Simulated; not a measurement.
# Phonon dispersion of Pt

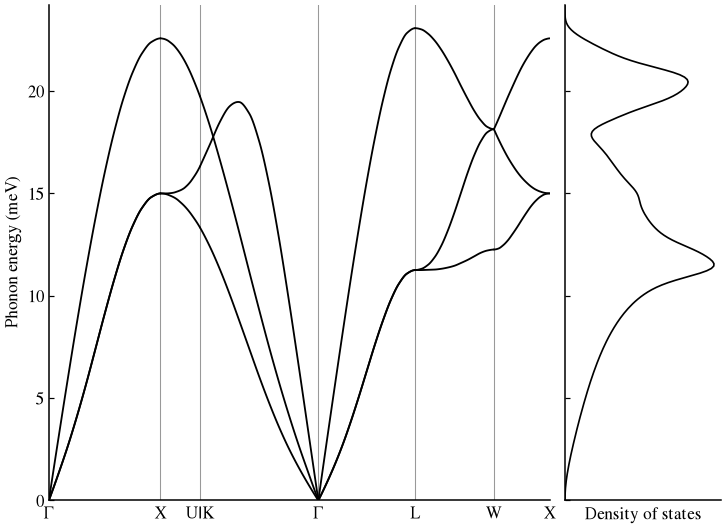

Pt (space group Fm3̄m, No. 225); a = 3.967 Å. The plot shows phonons computed with PBE from force constants that density-functional perturbation theory gave on 4 × 4 × 4 wavevectors (a plane-wave cutoff of 1143 eV and 16 × 16 × 16 k-points). The density of states beside it is slightly smoothed.

The top of the dispersion is 23.1 meV, reached at L. Half of the modes lie below 13.3 meV. Along Γ–X, for example, the two lowest branches coincide: they are the transverse acoustic pair, which reaches 15.0 meV at X. The zero-point energy comes to 20.9 meV per atom.

The run (DFPT phonons and electron-phonon coupling, PBE, Pt, 1 atom, k-mesh 16×16×16, cutoff 1142.9 eV, q-mesh 4×4×4) took 6.4 min on 4 threads of Arm Neoverse V2, shared host.
